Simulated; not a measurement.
# BaRh₂As₂: phonon widths from electron–phonon coupling

BaRh₂As₂ (space group I4/mmm, No. 139), with a = 4.015 Å and c = 12.801 Å. Computed with PBEsol: phonons by linear response on 4 × 4 × 4 wavevectors and couplings interpolated to a 20 × 20 × 20 mesh, at the computed lattice constants. The area of each dot shows the half width of that phonon.

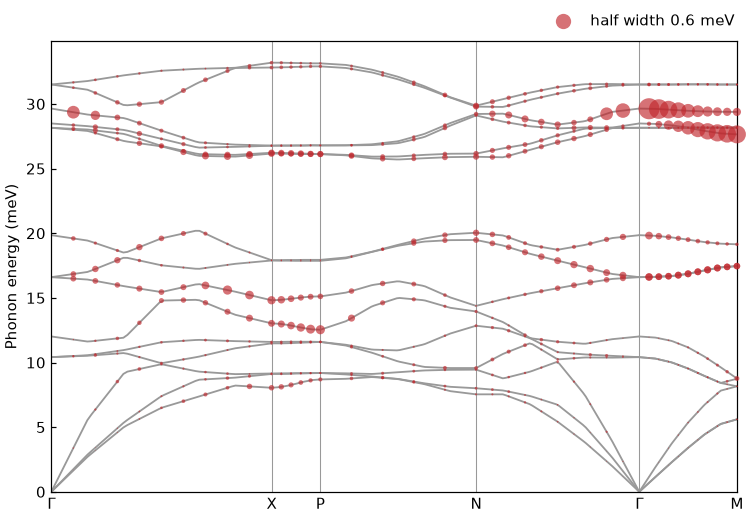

Phonons decay into electron–hole pairs, which gives them a width. The largest half width on these lines is 1.1 meV, for a phonon of 29.6 meV between Γ and M, about 10 % of the way from Γ. Dots stand at the 39 wavevectors for which widths are at hand; bare stretches of the lines say nothing on damping. Summed over the whole zone the coupling constant is λ = 0.47. Halving the mesh of the coupling within this run changes λ by 6 %, so it is settled no better than that.

Run time: 5.4 min on 1 × NVIDIA GB200 with 16 threads of Arm Neoverse V2, shared host (DFPT phonons and electron-phonon coupling, PBEsol, BaAs2Rh2, 5 atoms, k-mesh 12×12×12, cutoff 420 eV, q-mesh 4×4×4, dense mesh 20×20×20).
